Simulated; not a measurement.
# Magnons of VSe₂

VSe₂, trigonal, space group P3̄m1 (No. 164); a = 3.356 Å and c = 6.104 Å. Magnons computed with PBEsol with a Hubbard term (U − J = 3.2 eV on V, a chosen value on which the result depends), from exchange couplings between the atomic moments.

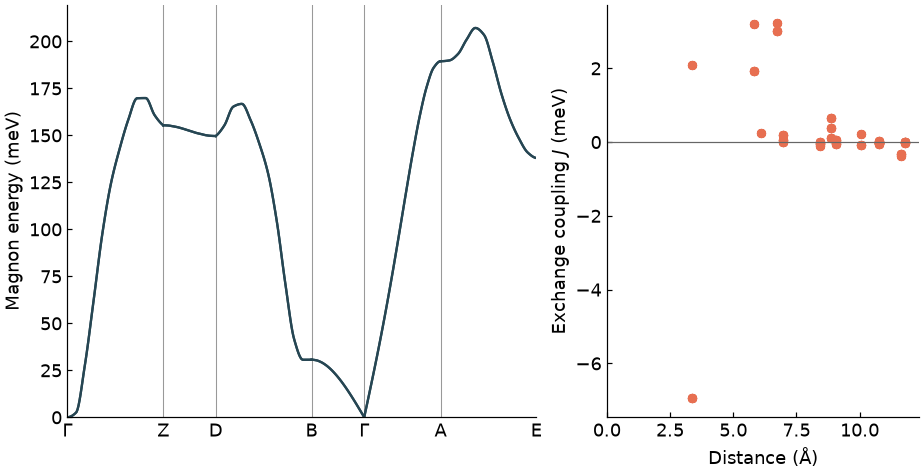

The order computed is antiferromagnetic, with moments of 1.42 μB on V. It is the lowest of the few orders that were tried for this material, which needn't be the order found in nature. Two branches, one for each magnetic atom of the cell and coinciding, reach up to 207.1 meV, between A and E, about 36 % of the way from A. The right-hand panel shows the strongest couplings. The largest, −7.0 meV between V atoms 3.36 Å apart, favours antiparallel moments. Energies are minus the sum of J e·e′ over all pairs, each counted twice, with unit vectors e. The path runs in the Brillouin zone of the magnetic cell, which is smaller than that of the crystal. The calculation is adiabatic: no gap from magnetic anisotropy, and no damping, which in a metal can wash out the upper branches.

The run (SCF, exchange couplings and bands, from a saved state, PBEsol+U, spin-polarised, VSe2, 6 atoms, k-mesh 10×5×6, cutoff 420 eV) took 49 min on 4 threads of Arm Neoverse V1, shared host. The earlier runs whose files it reads are not counted.
